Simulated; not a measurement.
# How BaTe expands on heating

BaTe, cubic, space group Fm3̄m (No. 225), a = 7.168 Å. Computed with RPBE phonons in the quasi-harmonic approximation.

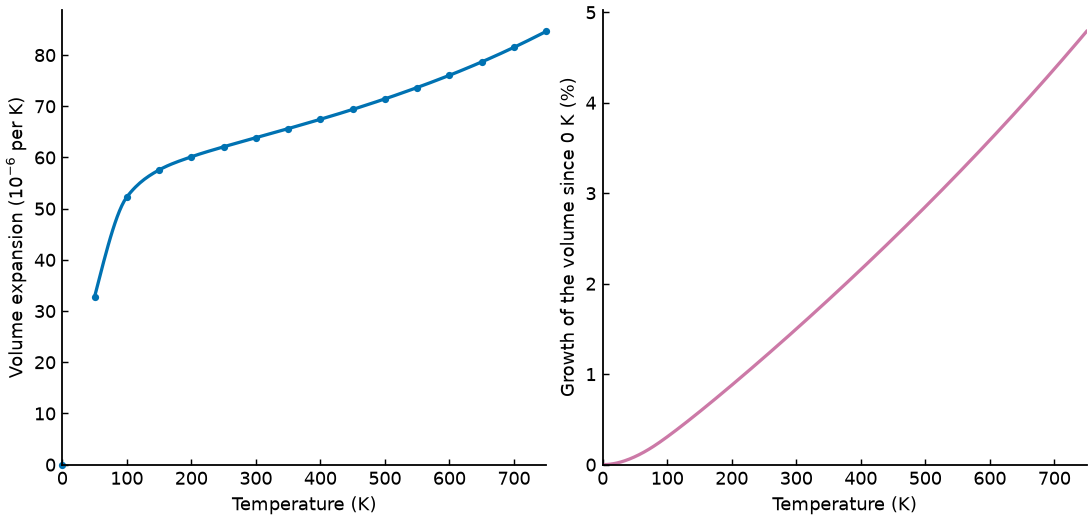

At 300 K the volume grows by 63.9 × 10⁻⁶ per kelvin, which is 21.3 × 10⁻⁶ for a length. From 0 to 750 K the volume grows by 4.79 % in all. These are quasi-harmonic values: phonons at several volumes, no other anharmonic effects.

Measured cost of this study's runs, whether or not they are used above (unnamed code, RPBE, BaTe, 2 atoms, k-mesh 8×8×8), all on 4 threads of Arm Neoverse V2, shared host:

| run | cutoff | q-mesh | wall time |
| --- | --- | --- | --- |
| cell relaxation | 420 eV | – | 3.4 s |
| DFPT phonons and thermal expansion | 487.2 eV | 2×2×2 | 5.5 min |
